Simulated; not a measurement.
# SrNbO3: alloying with Mg, part 3 of 4

A solid solution between SrNbO3 and its Mg analogue is modelled by ordered cells of 15 atoms. Wanted: mixing energy, departure from Vegard's rule, gap.

DFT PBEsol, scalar-relativistic, plane waves, PAW.

### 10 1 of 3 sites taken by Mg (atoms 3)

Contents of input.yaml:

```yaml
crystal:
  lattice:
    - [0.0, -3.9988679157, 3.9988679157]
    - [-3.9988679157, 3.9988679157, 0.0]
    - [-3.9988679157, -3.9988679157, -3.9988679157]
  atoms:
    - { symbol: Sr, position: [0.6666666667, 0.3333333333, 0.1666666667] }
    - { symbol: Sr, position: [0.3333333333, 0.6666666667, 0.8333333333] }
    - { symbol: Mg, position: [0.0, 0.0, 0.5] }
    - { symbol: Nb, position: [0.3333333333, 0.6666666667, 0.3333333333] }
    - { symbol: Nb, position: [0.0, 0.0, 1.0] }
    - { symbol: Nb, position: [0.6666666667, 0.3333333333, 0.6666666667] }
    - { symbol: O, position: [0.1666666667, 0.8333333333, 0.1666666667] }
    - { symbol: O, position: [0.8333333333, 0.1666666667, 0.8333333333] }
    - { symbol: O, position: [0.5, 0.5, 0.5] }
    - { symbol: O, position: [1.0, 0.5, 0.5] }
    - { symbol: O, position: [0.6666666667, 0.8333333333, 0.1666666667] }
    - { symbol: O, position: [0.3333333333, 0.1666666667, 0.8333333333] }
    - { symbol: O, position: [0.5, 1.0, 0.5] }
    - { symbol: O, position: [0.1666666667, 0.3333333333, 0.1666666667] }
    - { symbol: O, position: [0.8333333333, 0.6666666667, 0.8333333333] }
basis:
  ecutwfc: 420
kpoints:
  mp_grid: { grid: [6, 6, 6] }
hamiltonian:
  xc: pbesol
scf:
  occupations: { method: gaussian, width: 0.1 }
output:
  forces: true
  stress: true
  eigenvalues: true
relax:
  adjacent_minimum: "off"
  f_tol: 0.015
  max_steps: 60
  cell: { stress_tol: 0.15 }
```

Started as:

```console
$ dft run input.yaml --threads 2 --pin off --max-ram 5120MiB --backend cpu --events-out ev --progress --plain --runs-dir out
```

What it wrote:

```text
Warning: RAYON_NUM_THREADS=2 ignored (pool sized by the plan → 2); use --threads N
[... 9 set-up lines as earlier in the session ...]
Crystal: 15 atoms, lattice volume = 191.837 Å³
Basis set: ecut = 420 eV, 3695 PW (Γ), exchange–correlation on 80×80×96 points (8 copies of the dense FFT grid, shifted against one another)
Bands: 77, of which v1, the nominal top of the filled ones, is band 62 counted from 1 (61 counted from 0)
Symmetry: 12 space group operations
Space group: P-3m1 (ITA 164), of the structure as read, at distance tolerance 5.8e-5 Å
k-points: 34 of 216
[... 16 set-up lines as earlier in the session ...]
SCF iter   1: F=—  HF=-27447.885208 eV  |F-HF|=—  |Δ(HF+E_count)|=         —  Δρ=1.74e-2  dr2=4.92e-1  ethr=1.77e-3  ⟨swp⟩=9.7  Hψ=13459  notcnv=0  defer=19
preconditioner: auto → Kerker (q_TF=auto, 2.533 Å⁻¹)  [metal: Δε(μ)=0.016 eV  Ē_g=12.544 eV  σ=0.100 eV  W_gap=0.09  n_scr=52 (ndim 8)  ℏωp=25.0 eV  f_vac=0.000  D(μ)=4.18/eV (n_scr^D=22)]
SCF iter   2: F=—  HF=-27447.779542 eV  |F-HF|=—  |Δ(HF+E_count)|=   1.06e-1  Δρ=5.49e-3  dr2=6.26e-2  ethr=4.00e-4  ⟨swp⟩=2.0  Hψ=4154  notcnv=0  defer=140
SCF iter   3: F=—  HF=-27447.766319 eV  |F-HF|=—  |Δ(HF+E_count)|=   1.32e-2  Δρ=1.30e-3  dr2=3.25e-3  ethr=5.09e-5  ⟨swp⟩=2.0  Hψ=3546  notcnv=0  defer=140
SCF iter   4: F=—  HF=-27447.765982 eV  |F-HF|=—  |Δ(HF+E_count)|=   3.37e-4  Δρ=2.23e-4  dr2=3.92e-4  ethr=2.64e-6  ⟨swp⟩=2.0  Hψ=3639  notcnv=0  defer=140
SCF iter   5: F=—  HF=-27447.765930 eV  |F-HF|=—  |Δ(HF+E_count)|=   5.20e-5  Δρ=1.20e-4  dr2=1.34e-4  ethr=3.19e-7  ⟨swp⟩=2.1  Hψ=3594  notcnv=0  defer=140
SCF iter   6: F=—  HF=-27447.765890 eV  |F-HF|=—  |Δ(HF+E_count)|=   3.94e-5  Δρ=5.97e-5  dr2=8.37e-6  ethr=1.09e-7  ⟨swp⟩=2.0  Hψ=3677  notcnv=0  defer=140
SCF iter   7: F=—  HF=-27447.765980 eV  |F-HF|=—  |Δ(HF+E_count)|=   9.00e-5  Δρ=1.68e-5  dr2=1.55e-6  ethr=6.81e-9  ⟨swp⟩=2.1  Hψ=3932  notcnv=0  defer=144
SCF iter   8: F=—  HF=-27447.765980 eV  |F-HF|=—  |Δ(HF+E_count)|=   1.59e-7  Δρ=4.94e-6  dr2=1.61e-7  ethr=1.26e-9  ⟨swp⟩=2.0  Hψ=3449  notcnv=0  defer=144
SCF iter   9: F=-27447.765980 eV  HF=-27447.765980 eV  |F-HF|=1.47e-8  |Δ(HF+E_count)|=   7.65e-9  Δρ=2.00e-6  dr2=2.13e-8  ethr=8.13e-11  ⟨swp⟩=12.7  Hψ=12638  notcnv=0
SCF 1 converged in 9 iterations: F = -27447.765980 eV  dr2 = 2.13e-8
relax step   1: F+E_penalty+E_count = -27447.76597992 eV  Δ(F+E_penalty+E_count) = +0.000e0 eV  max|allowed force component| = 1.725e-1 eV/Å  Δτ_max = 0.0000 Å  P = +0.233 GPa  Ω = 191.837 Å³  (9 SCF iters, dr2 threshold 1.00e-7 eV, accepted)
[... 15 lines left out ...]
relax step   2: F+E_penalty+E_count = -27447.74427209 eV  Δ(F+E_penalty+E_count) = +2.171e-2 eV  max|allowed force component| = 3.536e-1 eV/Å  Δτ_max = 0.1276 Å  P = +0.169 GPa  Ω = 192.117 Å³  energy of the carried Pulay correction = -1.015e-3 eV  (8 SCF iters, dr2 threshold 1.50e-6 eV, rejected (line search))
[... 26 lines left out ...]
relax step   4: F+E_penalty+E_count = -27447.77925168 eV  Δ(F+E_penalty+E_count) = -3.903e-6 eV  max|allowed force component| = 2.109e-2 eV/Å  Δτ_max = 0.0025 Å  P = +0.011 GPa  Ω = 192.093 Å³  energy of the carried Pulay correction = -9.258e-4 eV  (6 SCF iters, dr2 threshold 2.57e-8 eV, accepted)
[... 23 lines left out ...]
relax step   6: F+E_penalty+E_count = -27447.78064847 eV  Δ(F+E_penalty+E_count) = -1.369e-3 eV  max|allowed force component| = 5.529e-3 eV/Å  Δτ_max = 0.0000 Å  P = +0.005 GPa  Ω = 192.109 Å³  stress off target by 1.65e-2 GPa  SCF on the basis re-selected at this cell (its energy is not comparable with the rows above)  (6 SCF iters)
[... 1 line left out ...]
SCF converged after 6 iterations
Free energy (F): -27447.780648 eV
Harris-Foulkes:  -27447.780648 eV  (|F-HF|=1.82e-11)
Internal energy: -27447.760222 eV  (E = F + TS)
E sigma→0 (E₀):  -27447.770435 eV
Entropy (-TS):   -0.020427 eV (-1.362 meV/atom)
Fermi energy:    12.824714 eV
--- Per-component energies (eV) ---
  E_band       = -820.917809
  E_kinetic    = 3331.264786
  E_local      = -8297.913962  (includes V_loc(G=0)·N_el)
  E_nonlocal   = 1290.777503
  E_hartree    = 2728.486960
  E_xc         = -1556.075606
  E_vxc        = -1845.815280  (∫ρ·V_xc dr)
  E_paw        = -15992.258539  (= ΣΔE_a)
  E_vpaw       = -756.226524  (= ΣTr[D̂ρ^β])
  E_aug_tail   = 0.021853  (compensation charges beyond the density's cutoff)
  E_ewald      = -8953.274493
  E_core_change = 1.211275  (= ΣΔE_core)
  E_smearing   = -0.020427  (= −TS)
  E_closure    = -0.000000  (closes the sum)
  Σ components = -27447.780648   (vs F -27447.780648, Δ=0.00e0)
--- Forces (eV/Å), atoms counted from 1 ---
  atom   1  Sr    -0.00038518    -0.00038518    -0.00038518
  atom   2  Sr     0.00038518     0.00038518     0.00038518
  atom   3  Mg     0.00000000     0.00000000     0.00000000
  atom   4  Nb     0.00552890     0.00552890     0.00552890
  atom   5  Nb     0.00000000     0.00000000     0.00000000
  atom   6  Nb    -0.00552890    -0.00552890    -0.00552890
  atom   7  O      0.00008013    -0.00146067     0.00008013
  atom   8  O     -0.00008013     0.00146067    -0.00008013
  atom   9  O      0.00000000     0.00000000    -0.00000000
  atom  10  O     -0.00000000     0.00000000     0.00000000
  atom  11  O      0.00008013     0.00008013    -0.00146067
  atom  12  O     -0.00008013    -0.00008013     0.00146067
  atom  13  O     -0.00000000    -0.00000000    -0.00000000
  atom  14  O     -0.00146067     0.00008013     0.00008013
  atom  15  O      0.00146067    -0.00008013    -0.00008013
  max |Σ_I F_I| component: 8.67e-19 eV/Å
--- Stress (GPa, compression-positive) ---
        0.005356       0.005584       0.005584
        0.005584       0.005356       0.005584
        0.005584       0.005584       0.005356
  P = ⅓ Tr σ = 0.0054 GPa (0.054 kbar)
--- Band table (eV; the first three rows and the last of 34) ---
[... 4 lines left out ...]
--- Relaxed structure (5 steps of the walk, 4 accepted, 1 SCFs on fresh bases) ---
  F+E_penalty+E_count = -27447.78064847 eV   max|allowed force component| = 5.529e-3 eV/Å   (the final SCF, on the basis selected at the relaxed cell)
  cell:  # Å, volume = 192.1087 Å³
    - [0.0, -3.9956752940102023, 3.9956752940102023]
    - [-3.9956752940102023, 3.9956752940102023, 0.0]
    - [-4.0109338212713315, -4.0109338212713315, -4.0109338212713315]
  atoms:
    - { symbol: Sr, position: [0.6666666666666666, 0.33333333333333326, 0.17471986011358734] }
    - { symbol: Sr, position: [0.3333333333333335, 0.6666666666666671, 0.8252801398864126] }
    - { symbol: Mg, position: [0.0, 0.0, 0.5] }
    - { symbol: Nb, position: [0.3333333333333333, 0.6666666666666667, 0.3334146448129436] }
    - { symbol: Nb, position: [0.0, 0.0, 1.0] }
    - { symbol: Nb, position: [0.6666666666666667, 0.3333333333333332, 0.6665853551870562] }
    - { symbol: O, position: [0.16695132527436338, 0.8330486747256367, 0.16636748426244458] }
    - { symbol: O, position: [0.8330486747256365, 0.1669513252743634, 0.8336325157375553] }
    - { symbol: O, position: [0.5, 0.5000000000000001, 0.5] }
    - { symbol: O, position: [1.0, 0.5, 0.49999999999999983] }
    - { symbol: O, position: [0.6660973494512733, 0.8330486747256367, 0.1663674842624446] }
    - { symbol: O, position: [0.3339026505487267, 0.16695132527436335, 0.8336325157375553] }
    - { symbol: O, position: [0.5, 1.0000000000000002, 0.5] }
    - { symbol: O, position: [0.16695132527436343, 0.33390265054872686, 0.1663674842624447] }
    - { symbol: O, position: [0.8330486747256365, 0.6660973494512732, 0.8336325157375553] }
```

Wall time 1.8 min (2 threads of Arm Neoverse V2, shared host); peak memory 0.75 GiB.

The steps of the relaxation:

```csv
step,E - E(step 1) (eV/cell),largest force component (eV/Å),pressure (GPa),volume (Å³)
1,0.0000,0.1725,0.23,191.84
2,0.0217,0.3536,0.17,192.12
3,-0.0133,0.0203,0.03,192.07
4,-0.0133,0.0211,0.01,192.09
5,-0.0133,0.0055,0.00,192.11
6,-0.0147,0.0055,0.01,192.11
```

Step 1 is the start. Step 6 repeats the geometry before it on a plane-wave basis chosen anew for that cell, so its energy need not be comparable with the rows above. Step 2 was tried and not accepted.

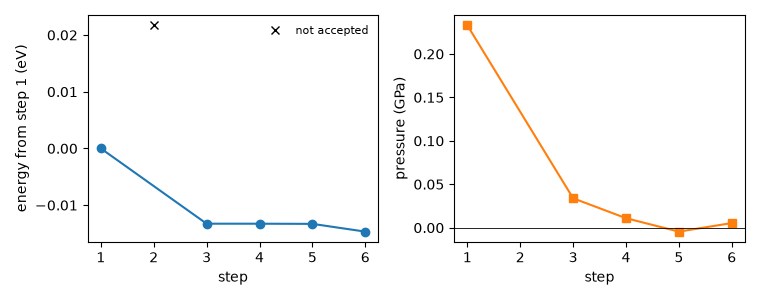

Energy and pressure along the relaxation.

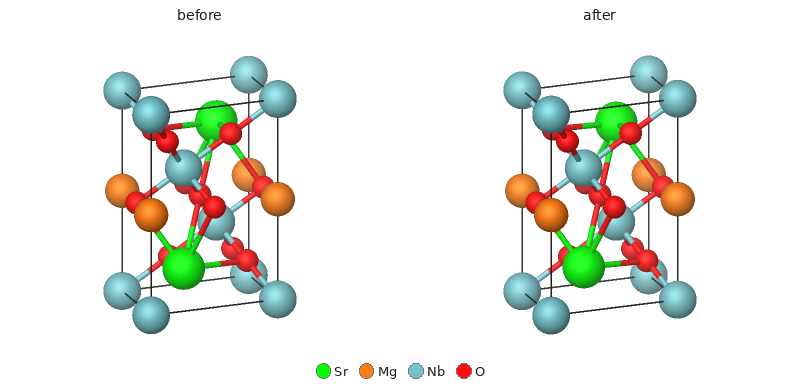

Before and after, at one scale. The change is too small to see at this scale.

|  | before | after | change |
| --- | --- | --- | --- |
| a (Å) | 5.655 | 5.651 | -0.1 % |
| b (Å) | 5.655 | 5.651 | -0.1 % |
| c (Å) | 6.926 | 6.947 | +0.3 % |
| volume (Å³/atom) | 12.79 | 12.81 | +0.1 % |
| shortest distance (Å) | 1.999 | 2.000 | 0.0 % |
| space group (0.01 Å) | P-3m1 | P-3m1 | same |

The run keeps the 12 symmetry operations of the start, so it could not have lowered the symmetry.

### 11 2 of 3 sites taken by Mg (atoms 2 3)

Edit input.yaml of step 10 so:

```diff
@@ -2,8 +2,8 @@
   lattice:
-    - [0.0, -3.9988679157, 3.9988679157]
-    - [-3.9988679157, 3.9988679157, 0.0]
-    - [-3.9988679157, -3.9988679157, -3.9988679157]
+    - [0.0, -3.9796592139, 3.9796592139]
+    - [-3.9796592139, 3.9796592139, 0.0]
+    - [-3.9796592139, -3.9796592139, -3.9796592139]
   atoms:
     - { symbol: Sr, position: [0.6666666667, 0.3333333333, 0.1666666667] }
-    - { symbol: Sr, position: [0.3333333333, 0.6666666667, 0.8333333333] }
+    - { symbol: Mg, position: [0.3333333333, 0.6666666667, 0.8333333333] }
     - { symbol: Mg, position: [0.0, 0.0, 0.5] }
```

Started as:

```console
$ dft run input.yaml --threads 2 --pin off --max-ram 5120MiB --backend cpu --events-out ev --progress --plain --runs-dir out
```

What it wrote:

```text
Warning: RAYON_NUM_THREADS=2 ignored (pool sized by the plan → 2); use --threads N
[... 9 set-up lines as earlier in the session ...]
Crystal: 15 atoms, lattice volume = 189.086 Å³
Basis set: ecut = 420 eV, 3695 PW (Γ), exchange–correlation on 80×80×96 points (8 copies of the dense FFT grid, shifted against one another)
Bands: 77, of which v1, the nominal top of the filled ones, is band 62 counted from 1 (61 counted from 0)
[... 1 set-up line as earlier in the session ...]
Space group: P-3m1 (ITA 164), of the structure as read, at distance tolerance 5.7e-5 Å
k-points: 34 of 216
[... 16 set-up lines as earlier in the session ...]
SCF iter   1: F=—  HF=-25864.293287 eV  |F-HF|=—  |Δ(HF+E_count)|=         —  Δρ=1.77e-2  dr2=5.44e-1  ethr=1.77e-3  ⟨swp⟩=9.1  Hψ=12596  notcnv=0  defer=14
preconditioner: auto → Kerker (q_TF=auto, 2.540 Å⁻¹)  [metal: Δε(μ)=0.099 eV  Ē_g=11.852 eV  σ=0.100 eV  W_gap=0.43  n_scr=52 (ndim 8)  ℏωp=24.3 eV  f_vac=0.000  D(μ)=2.04/eV (n_scr^D=8)]
SCF iter   2: F=—  HF=-25864.187853 eV  |F-HF|=—  |Δ(HF+E_count)|=   1.05e-1  Δρ=6.14e-3  dr2=9.08e-2  ethr=4.43e-4  ⟨swp⟩=2.6  Hψ=4335  notcnv=0  defer=116
SCF iter   3: F=—  HF=-25864.171142 eV  |F-HF|=—  |Δ(HF+E_count)|=   1.67e-2  Δρ=1.49e-3  dr2=8.50e-3  ethr=7.38e-5  ⟨swp⟩=2.0  Hψ=3203  notcnv=0  defer=116
SCF iter   4: F=—  HF=-25864.169708 eV  |F-HF|=—  |Δ(HF+E_count)|=   1.43e-3  Δρ=3.46e-4  dr2=1.19e-3  ethr=6.91e-6  ⟨swp⟩=2.1  Hψ=3390  notcnv=0  defer=116
SCF iter   5: F=—  HF=-25864.169421 eV  |F-HF|=—  |Δ(HF+E_count)|=   2.87e-4  Δρ=2.02e-4  dr2=3.02e-4  ethr=9.69e-7  ⟨swp⟩=2.2  Hψ=3776  notcnv=0  defer=116
SCF iter   6: F=—  HF=-25864.169333 eV  |F-HF|=—  |Δ(HF+E_count)|=   8.74e-5  Δρ=8.19e-5  dr2=2.14e-5  ethr=2.46e-7  ⟨swp⟩=2.0  Hψ=3615  notcnv=0  defer=116
SCF iter   7: F=—  HF=-25864.169396 eV  |F-HF|=—  |Δ(HF+E_count)|=   6.27e-5  Δρ=2.71e-5  dr2=4.40e-6  ethr=1.74e-8  ⟨swp⟩=2.0  Hψ=4049  notcnv=0  defer=137
SCF iter   8: F=—  HF=-25864.169395 eV  |F-HF|=—  |Δ(HF+E_count)|=   9.86e-7  Δρ=1.04e-5  dr2=5.66e-7  ethr=3.58e-9  ⟨swp⟩=2.0  Hψ=3455  notcnv=0  defer=142
SCF iter   9: F=-25864.169395 eV  HF=-25864.169395 eV  |F-HF|=1.06e-8  |Δ(HF+E_count)|=   1.70e-7  Δρ=2.60e-6  dr2=2.15e-8  ethr=8.13e-11  ⟨swp⟩=11.9  Hψ=12472  notcnv=0
SCF 1 converged in 9 iterations: F = -25864.169395 eV  dr2 = 2.15e-8
relax step   1: F+E_penalty+E_count = -25864.16939467 eV  Δ(F+E_penalty+E_count) = +0.000e0 eV  max|allowed force component| = 2.005e-1 eV/Å  Δτ_max = 0.0000 Å  P = +0.109 GPa  Ω = 189.086 Å³  (9 SCF iters, dr2 threshold 1.00e-7 eV, accepted)
[... from here on, the SCF cycles and remarks between the steps are left out, and one step in 2 is shown ...]
relax step   2: F+E_penalty+E_count = -25864.18918215 eV  Δ(F+E_penalty+E_count) = -1.979e-2 eV  max|allowed force component| = 1.133e-1 eV/Å  Δτ_max = 0.0707 Å  P = -0.013 GPa  Ω = 189.210 Å³  energy of the carried Pulay correction = -4.538e-4 eV  (7 SCF iters, dr2 threshold 1.50e-6 eV, accepted)
relax step   4: F+E_penalty+E_count = -25864.39419862 eV  Δ(F+E_penalty+E_count) = -1.331e-1 eV  max|allowed force component| = 1.192e0 eV/Å  Δτ_max = 0.1951 Å  P = +0.571 GPa  Ω = 189.546 Å³  energy of the carried Pulay correction = -1.684e-3 eV  (7 SCF iters, dr2 threshold 1.50e-6 eV, accepted)
relax step   6: F+E_penalty+E_count = -25864.75311195 eV  Δ(F+E_penalty+E_count) = -2.452e-1 eV  max|allowed force component| = 7.720e-1 eV/Å  Δτ_max = 0.1920 Å  P = +0.278 GPa  Ω = 192.727 Å³  energy of the carried Pulay correction = -1.320e-2 eV  (7 SCF iters, dr2 threshold 1.50e-6 eV, accepted)
relax step   8: F+E_penalty+E_count = -25864.82556029 eV  Δ(F+E_penalty+E_count) = -7.245e-2 eV  max|allowed force component| = 8.379e-2 eV/Å  Δτ_max = 0.0572 Å  P = +0.469 GPa  Ω = 192.274 Å³  energy of the carried Pulay correction = -1.157e-2 eV  (9 SCF iters, accepted)
relax step  10: F+E_penalty+E_count = -25864.83014490 eV  Δ(F+E_penalty+E_count) = -1.688e-3 eV  max|allowed force component| = 5.622e-3 eV/Å  Δτ_max = 0.0014 Å  P = +0.111 GPa  Ω = 192.646 Å³  energy of the carried Pulay correction = -1.291e-2 eV  (5 SCF iters, dr2 threshold 2.38e-7 eV, accepted)
relax step  12: F+E_penalty+E_count = -25864.84835253 eV  Δ(F+E_penalty+E_count) = +4.569e-4 eV  max|allowed force component| = 7.464e-3 eV/Å  Δτ_max = 0.0046 Å  P = +0.015 GPa  Ω = 192.952 Å³  energy of the carried Pulay correction = -1.099e-3 eV  (5 SCF iters, dr2 threshold 5.73e-7 eV, accepted)
relax step  13: F+E_penalty+E_count = -25864.84948042 eV  Δ(F+E_penalty+E_count) = -1.128e-3 eV  max|allowed force component| = 7.453e-3 eV/Å  Δτ_max = 0.0000 Å  P = +0.019 GPa  Ω = 192.952 Å³  stress off target by 5.47e-2 GPa  SCF on the basis re-selected at this cell (its energy is not comparable with the rows above)  (5 SCF iters)
[... 1 line left out ...]
SCF converged after 5 iterations
Free energy (F): -25864.849480 eV
Harris-Foulkes:  -25864.849480 eV  (|F-HF|=3.27e-11)
Internal energy: -25864.830081 eV  (E = F + TS)
E sigma→0 (E₀):  -25864.839781 eV
Entropy (-TS):   -0.019399 eV (-1.293 meV/atom)
Fermi energy:    11.740414 eV
--- Per-component energies (eV) ---
  E_band       = -1194.515805
  E_kinetic    = 3161.893263
  E_local      = -9935.046337  (includes V_loc(G=0)·N_el)
  E_nonlocal   = 1183.364759
  E_hartree    = 3428.095783
  E_xc         = -1411.761630
  E_vxc        = -1719.668890  (∫ρ·V_xc dr)
  E_paw        = -13629.086229  (= ΣΔE_a)
  E_vpaw       = -741.272440  (= ΣTr[D̂ρ^β])
  E_aug_tail   = 0.021979  (compensation charges beyond the density's cutoff)
  E_ewald      = -8663.447459
  E_core_change = 1.135790  (= ΣΔE_core)
  E_smearing   = -0.019399  (= −TS)
  E_closure    = 0.000000  (closes the sum)
  Σ components = -25864.849480   (vs F -25864.849480, Δ=0.00e0)
--- Forces (eV/Å), atoms counted from 1 ---
  atom   1  Sr     0.00000000     0.00000000     0.00000000
  atom   2  Mg    -0.00157091    -0.00157091    -0.00157091
  atom   3  Mg     0.00157091     0.00157091     0.00157091
  atom   4  Nb    -0.00745281    -0.00745281    -0.00745281
  atom   5  Nb     0.00745281     0.00745281     0.00745281
  atom   6  Nb     0.00000000     0.00000000     0.00000000
  atom   7  O      0.00000000     0.00000000     0.00000000
  atom   8  O     -0.00142149     0.00181725    -0.00142149
  atom   9  O      0.00142149    -0.00181725     0.00142149
  atom  10  O      0.00142149     0.00142149    -0.00181725
  atom  11  O      0.00000000     0.00000000     0.00000000
  atom  12  O     -0.00142149    -0.00142149     0.00181725
  atom  13  O     -0.00181725     0.00142149     0.00142149
  atom  14  O      0.00000000     0.00000000     0.00000000
  atom  15  O      0.00181725    -0.00142149    -0.00142149
  max |Σ_I F_I| component: 3.90e-18 eV/Å
--- Stress (GPa, compression-positive) ---
        0.018720       0.018014       0.018014
        0.018014       0.018720       0.018014
        0.018014       0.018014       0.018720
  P = ⅓ Tr σ = 0.0187 GPa (0.187 kbar)
--- Band table (eV; the first three rows and the last of 34) ---
[... 4 lines left out ...]
--- Relaxed structure (11 steps of the walk, 10 accepted, 2 SCFs on fresh bases) ---
  F+E_penalty+E_count = -25864.84948042 eV   max|allowed force component| = 7.453e-3 eV/Å   (the final SCF, on the basis selected at the relaxed cell)
  cell:  # Å, volume = 192.9524 Å³
    - [-6.938893903907228e-18, -3.957082790498975, 3.957082790498975]
    - [-3.957082790498976, 3.957082790498975, 2.7755575615628914e-17]
    - [-4.10751126704604, -4.107511267046039, -4.10751126704604]
  atoms:
    - { symbol: Sr, position: [0.6666666666666667, 0.33333333333333337, 0.16666666666666666] }
    - { symbol: Mg, position: [0.3333333333333335, 0.6666666666666665, 0.715763882650841] }
    - { symbol: Mg, position: [0.0, -2.7755575615628914e-17, 0.6175694506824925] }
    - { symbol: Nb, position: [0.3333333333333334, 0.6666666666666667, 0.3203794247888222] }
    - { symbol: Nb, position: [1.1102230246251565e-16, -1.1102230246251565e-16, 1.0129539085445112] }
    - { symbol: Nb, position: [0.6666666666666669, 0.33333333333333326, 0.666666666666667] }
    - { symbol: O, position: [0.1666666666666667, 0.8333333333333333, 0.16666666666666669] }
    - { symbol: O, position: [0.8381138424601058, 0.16188615753989435, 0.8246630196825643] }
    - { symbol: O, position: [0.4952194908732278, 0.5047805091267721, 0.5086703136507693] }
    - { symbol: O, position: [1.0095610182535448, 0.5047805091267724, 0.5086703136507694] }
    - { symbol: O, position: [0.6666666666666667, 0.8333333333333333, 0.16666666666666666] }
    - { symbol: O, position: [0.32377231507978876, 0.16188615753989416, 0.8246630196825641] }
    - { symbol: O, position: [0.4952194908732278, 0.9904389817464554, 0.5086703136507693] }
    - { symbol: O, position: [0.16666666666666674, 0.33333333333333337, 0.16666666666666666] }
    - { symbol: O, position: [0.8381138424601058, 0.6762276849202112, 0.8246630196825642] }
```

Run time: 3.7 min. Hardware: 2 threads of Arm Neoverse V2, shared host; peak memory 0.75 GiB.

The steps of the relaxation:

| step | energy from step 1 (eV/cell) | largest force component (eV/Å) | pressure (GPa) | volume (Å³) |
| --- | --- | --- | --- | --- |
| 1 | 0.0000 | 0.2005 | 0.11 | 189.09 |
| 2 | -0.0198 | 0.1133 | -0.01 | 189.21 |
| 3 | -0.0917 | 0.7319 | 0.10 | 189.34 |
| 4 | -0.2248 | 1.1915 | 0.57 | 189.55 |
| 5 | -0.3386 | 1.6284 | 1.27 | 190.11 |
| 6 | -0.5837 | 0.7720 | 0.28 | 192.73 |
| 7 | -0.5730 | 0.4682 | -1.33 | 192.91 |
| 8 | -0.6562 | 0.0838 | 0.47 | 192.27 |
| 9 | -0.6591 | 0.0126 | -0.29 | 193.02 |
| 10 | -0.6607 | 0.0056 | 0.11 | 192.65 |
| 11 | -0.6794 | 0.0060 | 0.27 | 192.65 |
| 12 | -0.6790 | 0.0075 | 0.02 | 192.95 |
| 13 | -0.6801 | 0.0075 | 0.02 | 192.95 |

Step 1 is the start. Steps 11, 13 each repeat the geometry before them on a plane-wave basis chosen anew, so the energy can jump there without any move. Step 7 was tried and not accepted.

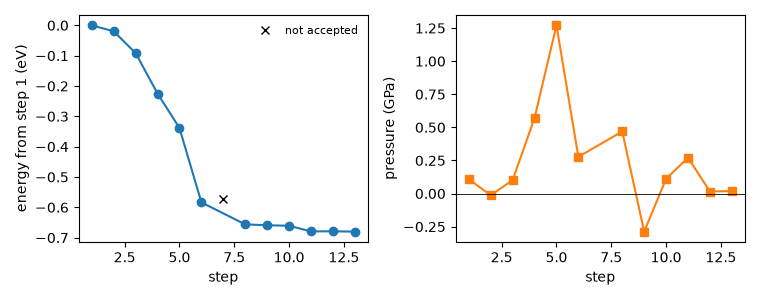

Energy and pressure along the relaxation.

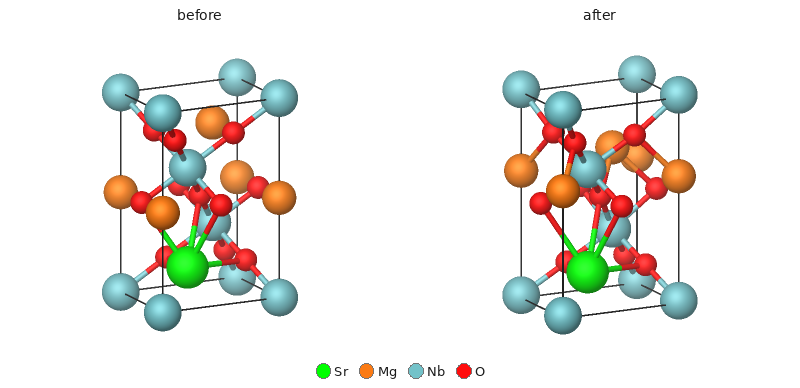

Before and after, at one scale.

|  | before | after | change |
| --- | --- | --- | --- |
| a (Å) | 5.628 | 5.596 | -0.6 % |
| b (Å) | 5.628 | 5.596 | -0.6 % |
| c (Å) | 6.893 | 7.114 | +3.2 % |
| volume (Å³/atom) | 12.61 | 12.86 | +2.0 % |
| shortest distance (Å) | 1.990 | 1.951 | -2.0 % |
| space group (0.01 Å) | P-3m1 | P-3m1 | same |

The run keeps the 12 symmetry operations of the start, so it could not have lowered the symmetry.

(Part 3 of 4 ends here.)
